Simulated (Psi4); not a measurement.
**NaBr (SMILES [Na][Br]), step by step**

Wanted: a structure relaxation (PBE0/6-31G**), then vibrational wavenumbers, then the vertical excitations (TD-PBE0/6-31G**) of NaBr. 

Program for the calculation: Psi4 1.11.

**The experiment to reproduce.**

From Huber and Herzberg, Constants of Diatomic Molecules, for the gas: bond length 2.50204 Å; harmonic wavenumber 302.1 cm⁻¹.

How close the calculation comes is told below.

### 1 Starting point

The species is NaBr (2 atoms), meant as a singlet with charge 0. SMILES: `[Na][Br]`. Geometry: relaxed at PBE0-D4/def2-TZVP. The run starts from this shape.

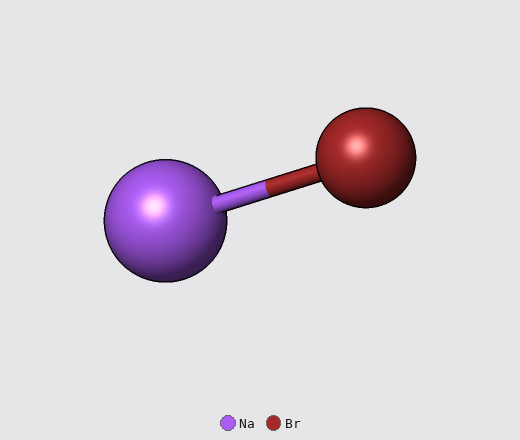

Viewed from a chosen angle; sodium purple, bromine red.

### 2 A geometry optimisation at PBE0/6-31G(d,p) (density fitting with def2-universal-jkfit, Cartesian functions) (run 1)

The input, job.in:

```
memory 1600 mb

molecule system {
  0 1
  Na
  Br 1 2.507117
  symmetry c1
}

set globals {
  basis 6-31G**
  reference rks
  geom_maxiter 60
  df_basis_scf def2-universal-jkfit
}

energy_value, wavefunction = opt('pbe0', return_wfn=True)
print_variables()
```

Run with:

```bash
$ psi4 -n 1 job.in job.out
```

job.out:

```text
[...]
  Running in c1 symmetry.
[...]
  Nuclear repulsion =   81.261953912781095
[...]
  Multiplicity = 1
[...]
  Nalpha       = 23
  Nbeta        = 23
[...]
    Number of basis functions: 54
[...]
   @DF-RKS iter   1: -2735.37305124506929   -1.34762e+00   3.10524e-02 DIIS/ADIIS
[...]
   @DF-RKS iter   6: -2735.81057935031731   -1.36424e-12   2.58870e-09 DIIS
[...]
    Orbital Energies [Eh]
    ---------------------
    Doubly Occupied:
       1A   -483.157401     2A    -62.569637     3A    -56.346371
       4A    -56.345819     5A    -56.345819     6A    -38.626776
       7A     -8.683276     8A     -6.487916     9A     -6.485615
      10A     -6.485615    11A     -2.553781    12A     -2.553059
      13A     -2.553059    14A     -2.551223    15A     -2.551174
      16A     -2.309289    17A     -1.221183    18A     -1.221183
      19A     -1.219722    20A     -0.675619    21A     -0.246478
      22A     -0.226575    23A     -0.226575
[...]
  @DF-RKS Final Energy: -2735.81057935031731
   => Energetics <=
    Nuclear Repulsion Energy =             81.0276577306714358
    One-Electron Energy =               -3974.7672130964174357
    Two-Electron Energy =                1237.4242791903780017
    DFT Exchange-Correlation Energy =     -79.4953031749490293
    Empirical Dispersion Energy =           0.0000000000000000
    VV10 Nonlocal Energy =                  0.0000000000000000
    Total Energy =                      -2735.8105793503173118
[...]
 Multipole Moments:
 ------------------------------------------------------------------------------------
     Multipole            Electronic (a.u.)      Nuclear  (a.u.)        Total (a.u.)
 ------------------------------------------------------------------------------------
 L = 1.  Multiply by 2.5417464519 to convert [e a0] to [Debye]
 Dipole X            :         -0.0000000            0.0000000           -0.0000000
 Dipole Y            :          0.0000000            0.0000000            0.0000000
 Dipole Z            :         -0.5849803           -2.9588117           -3.5437920
 Magnitude           :                                                    3.5437920
[...]
  -Total Gradient:
     Atom            X                  Y                   Z
    ------   -----------------  -----------------  -----------------
       1        0.000000000000     0.000000000000    -0.000021376991
       2        0.000000000000     0.000000000001    -0.000028213586
[...]
    Final optimized geometry and variables:
    Molecular point group: c1
    Full point group: C_inf_v
    Geometry (in Angstrom), charge = 0, multiplicity = 1:
    NA
    BR            1    2.514366
  Variable Map:
  ----------------------------------------------------------------------------
  "CURRENT ENERGY"              =>   -2735.810579350317
  "CURRENT REFERENCE ENERGY"    =>   -2735.810579350317
  "DD SOLVATION ENERGY"         =>       0.000000000000
  "DFT FUNCTIONAL TOTAL ENERGY" =>   -2735.810579350317
  "DFT TOTAL ENERGY"            =>   -2735.810579350317
  "DFT VV10 ENERGY"             =>       0.000000000000
[...]
```

On the terminal:

```text
Optimizer: Optimization complete!
```

Wall time 8.4 s (1 thread of AMD EPYC 7R32 (Zen 2), shared host); peak memory 0.3 GiB.

Step by step:

```csv
step,energy from the first frame kept (eV),largest force (eV/Å)
0,0.0000,0.0427
1,-0.0001,0.0158
2,-0.0001,0.0015
```

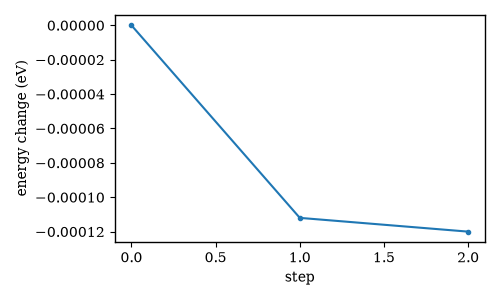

Energy along the run.

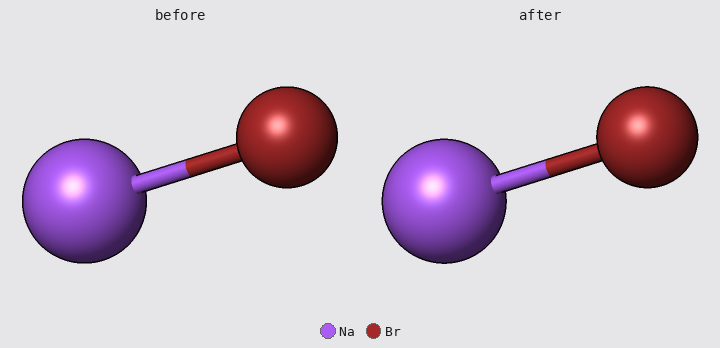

Before and after, at one scale.

After the run. Bond lengths: Na1–Br2 2.514 Å.

### 3 The harmonic vibrations at PBE0/6-31G(d,p) (density fitting with def2-universal-jkfit, Cartesian functions) (run 2)

The input, job.in:

```
memory 1600 MB

molecule {
  Na     1.071889    -0.381079     0.539767
  Br    -1.068502     0.379875    -0.538061
  units angstrom
  symmetry c1
}

set basis 6-31G**
set reference rks
set t 298.15
set rotational_symmetry_number 1
set df_basis_scf def2-universal-jkfit

result, w = frequencies("pbe0", return_wfn=True)
```

Run with:

```bash
$ psi4 job.in job.out -n 1
```

job.out, shortened:

```text
[...]
  Running in c1 symmetry.
[...]
  Nuclear repulsion =   81.027663803706787
[...]
  Multiplicity = 1
[...]
  Nalpha       = 23
  Nbeta        = 23
[...]
    Number of basis functions: 54
[...]
   @DF-RKS iter   1: -2735.37306292698850   -1.34831e+00   3.10500e-02 ADIIS/DIIS
[...]
   @DF-RKS iter   9: -2735.81057921526053   -2.68301e-11   5.79423e-09 DIIS
[...]
  @DF-RKS Final Energy: -2735.81057921526053
   => Energetics <=
    Nuclear Repulsion Energy =             81.0074608109551662
    One-Electron Energy =               -3974.7271328256142624
    Two-Electron Energy =                1237.4043459093331876
    DFT Exchange-Correlation Energy =     -79.4952531099345521
    Empirical Dispersion Energy =           0.0000000000000000
    VV10 Nonlocal Energy =                  0.0000000000000000
    Total Energy =                      -2735.8105792152605318
[...]
 Multipole Moments:
 ------------------------------------------------------------------------------------
     Multipole            Electronic (a.u.)      Nuclear  (a.u.)        Total (a.u.)
 ------------------------------------------------------------------------------------
 L = 1.  Multiply by 2.5417464519 to convert [e a0] to [Debye]
 Dipole X            :          0.0000000            0.0000000            0.0000000
 Dipole Y            :          0.0000000            0.0000000            0.0000000
 Dipole Z            :          0.5851933            2.9595494            3.5447427
 Magnitude           :                                                    3.5447427
[...]
  -Total Gradient:
     Atom            X                  Y                   Z
    ------   -----------------  -----------------  -----------------
       1        0.000000000000     0.000000000000     0.000090909606
       2        0.000000000000    -0.000000000000    -0.000040403196
[...]
  ==> Harmonic Vibrational Analysis <==
[...]
  Freq [cm^-1]                 294.8625
[...]
  IR activ [km/mol]            35.2639
[...]
  Total E_0, Enthalpy at 0 [K]                                                        -2735.80990760 [Eh]
[...]
  Total H, Enthalpy at  298.15 [K]                                                    -2735.80617634 [Eh]
[...]
  Total G, Gibbs energy at  298.15 [K]                                                -2735.83353434 [Eh]
[...]
```

The script printed:

```text
Warning: used thermodynamics relations inappropriate for low-frequency modes: ['294.8625']
```

It took 19 s on 1 thread of AMD EPYC 7R32 (Zen 2), shared host; peak memory 0.33 GiB.

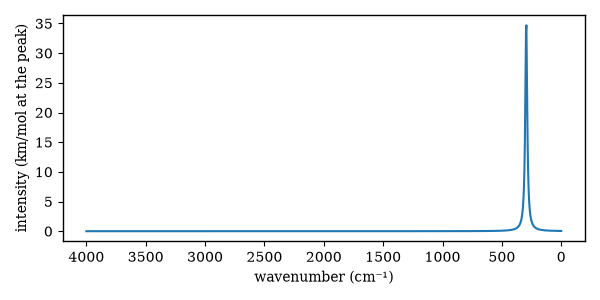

Harmonic infrared spectrum, unscaled, lines broadened by 10 cm⁻¹.

### 4 The excited states at TD-PBE0/6-31G(d,p) (density fitting with def2-universal-jkfit, Cartesian functions, save jk yes) (run 3)

The input, calc.py:

```python
import psi4

psi4.set_memory(1600000000)
psi4.set_num_threads(1)
psi4.set_output_file('psi4.out', False)

m = psi4.geometry("""
0 1
Na     2.02557665    -0.72013494     1.02001180
Br    -2.01917614     0.71785971    -1.01678793
units au
symmetry c1
""")

psi4.set_options(dict(basis='6-31G**', save_jk=True, df_basis_scf='def2-universal-jkfit'))

from psi4.driver.procrouting.response.scf_response import tdscf_excitations
result, w = psi4.energy('pbe0', return_wfn=True)
states = tdscf_excitations(w, states=6, tda=False)
for k, s in enumerate(states, 1):
    print(f"root {k}: {s['EXCITATION ENERGY'] * 27.211386:.4f} eV  f = {s['OSCILLATOR STRENGTH (LEN)']:.4f}  {s['SYMMETRY']}")
print(f'pbe0 energy: {result:.10f} Eh')
for k, v in sorted(psi4.core.scalar_variables().items()):
    print(f'{k:45s} {v:18.10f}')
```

Run with:

```bash
$ python calc.py
```

psi4.out, shortened:

```text
[...]
  Running in c1 symmetry.
[...]
  Nuclear repulsion =   81.027663847526981
[...]
  Multiplicity = 1
[...]
  Nalpha       = 23
  Nbeta        = 23
[...]
    Number of basis functions: 54
[...]
   @DF-RKS iter   1: -2735.37306293124630   -1.34831e+00   3.10500e-02 DIIS/ADIIS
[...]
   @DF-RKS iter   8: -2735.81057934987757   -3.86353e-09   7.15534e-08 DIIS
[...]
  @DF-RKS Final Energy: -2735.81057934987757
   => Energetics <=
    Nuclear Repulsion Energy =             81.0276638475269806
    One-Electron Energy =               -3974.7672427006527869
    Two-Electron Energy =                1237.4243037354140142
    DFT Exchange-Correlation Energy =     -79.4953042321652816
    Empirical Dispersion Energy =           0.0000000000000000
    VV10 Nonlocal Energy =                  0.0000000000000000
    Total Energy =                      -2735.8105793498771163
[...]
 Multipole Moments:
 ------------------------------------------------------------------------------------
     Multipole            Electronic (a.u.)      Nuclear  (a.u.)        Total (a.u.)
 ------------------------------------------------------------------------------------
 L = 1.  Multiply by 2.5417464519 to convert [e a0] to [Debye]
 Dipole X            :          0.0000000            0.0000000            0.0000000
 Dipole Y            :          0.0000000           -0.0000000            0.0000000
 Dipole Z            :          0.5849807            2.9588115            3.5437922
 Magnitude           :                                                    3.5437922
[...]
**********                               WARNING                                **********
**********       The names of excited state variables changed between 1.5       **********
[...]
**********                               WARNING                                **********
**********  Length-gauge rotatory strengths are **NOT** gauge-origin invariant  **********
[...]
                                    Excitation Energy         Total Energy        Oscillator Strength             Rotatory Strength
[...]
Excited State    1 (1 A):   0.12404 au   367.32 nm f = 0.0170
[...]
Excited State    3 (1 A):   0.15058 au   302.59 nm f = 0.1096
[...]
Excited State    4 (1 A):   0.19470 au   234.01 nm f = 0.0000
[...]
Excited State    5 (1 A):   0.19470 au   234.01 nm f = 0.0000
[...]
Excited State    6 (1 A):   0.19602 au   232.45 nm f = 0.0000
[...]
```

The script printed:

```text
root 1: 3.3754 eV  f = 0.0170  A
root 2: 3.3754 eV  f = 0.0170  A
root 3: 4.0974 eV  f = 0.1096  A
root 4: 5.2982 eV  f = 0.0000  A
root 5: 5.2982 eV  f = 0.0000  A
root 6: 5.3339 eV  f = 0.0000  A
pbe0 energy: -2735.8105793499 Eh
CURRENT ENERGY                                  -2735.8105793499
CURRENT REFERENCE ENERGY                        -2735.8105793499
DD SOLVATION ENERGY                                 0.0000000000
DFT FUNCTIONAL TOTAL ENERGY                     -2735.8105793499
DFT TOTAL ENERGY                                -2735.8105793499
DFT VV10 ENERGY                                     0.0000000000
DFT XC ENERGY                                     -79.4953042322
GRID ELECTRONS ALPHA                               23.0000119403
GRID ELECTRONS BETA                                23.0000119403
GRID ELECTRONS TOTAL                               46.0000238806
NUCLEAR REPULSION ENERGY                           81.0276638475
ONE-ELECTRON ENERGY                             -3974.7672427007
PCM POLARIZATION ENERGY                             0.0000000000
PE ENERGY                                           0.0000000000
SCF ITERATION ENERGY                            -2735.8105793499
SCF ITERATIONS                                      8.0000000000
SCF TOTAL ENERGY                                -2735.8105793499
TWO-ELECTRON ENERGY                              1237.4243037354
XC GRID RADIAL POINTS                              75.0000000000
XC GRID SPHERICAL POINTS                          302.0000000000
XC GRID TOTAL POINTS                            43374.0000000000
```

Run time: 9 s. Hardware: 1 thread of AMD EPYC 7R32 (Zen 2), shared host; peak memory 0.27 GiB.

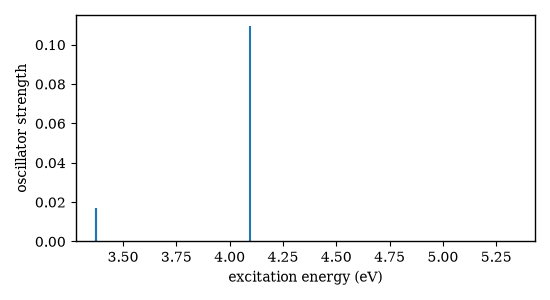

Vertical excitations as sticks.

The roots found:

```csv
excited state,energy (eV),strength,label
1,3.375,0.0170,A 1
2,3.375,0.0170,A 1
3,4.097,0.1096,A 1
4,5.298,0.0000,A 1
5,5.298,0.0000,A 1
6,5.334,0.0000,A 1
```

### 5 Outcome

| quantity | value |
| --- | --- |
| run 1, PBE0/6-31G**: total energy at the end | -2735.81058 Eh |
| run 1, PBE0/6-31G**: dipole moment | 9.01 D |
| run 1, PBE0/6-31G**: HOMO energy | -6.17 eV |
| run 1, PBE0/6-31G**: LUMO energy | -1.80 eV |
| run 1, PBE0/6-31G**: HOMO–LUMO gap | 4.37 eV |
| run 1, PBE0/6-31G**: bond length | 2.514 Å |
| run 2, PBE0/6-31G**: harmonic wavenumber | 295 cm⁻¹ |
| run 2, PBE0/6-31G**: zero-point energy | 1.8 kJ/mol |
| run 2, PBE0/6-31G**: ideal-gas entropy at 298.15 K (symmetry number 1 as used) | 57.6 cal/(mol K) |
| run 3, TD-PBE0/6-31G**: ground-state or mean-field energy | -2735.81058 Eh |
| run 3, TD-PBE0/6-31G**: dipole moment (PBE0 Kohn–Sham density) | 9.01 D |
| run 3, TD-PBE0/6-31G**: HOMO energy (PBE0 Kohn–Sham orbitals) | -6.17 eV |
| run 3, TD-PBE0/6-31G**: LUMO energy (PBE0 Kohn–Sham orbitals) | -1.80 eV |
| run 3, TD-PBE0/6-31G**: HOMO–LUMO gap (PBE0 Kohn–Sham orbitals) | 4.37 eV |
| run 3, TD-PBE0/6-31G**: lowest excitation energy | 3.38 eV |

In words: The optimisation (run 1, PBE0/6-31G**) took 3 steps and changed the energy by -0.000 eV. The one mode (run 2, PBE0/6-31G**) is real, so the shape is a minimum at this level. At PBE0/6-31G**: The measured harmonic wavenumber is 302 cm⁻¹ (Huber and Herzberg, Constants of Diatomic Molecules); the computed value is 7 cm⁻¹ (2.4 %) too low. The brightest of the 6 transitions from the ground state lies at 4.10 eV (303 nm, f = 0.110); the lowest, at 3.38 eV, has f = 0.017.
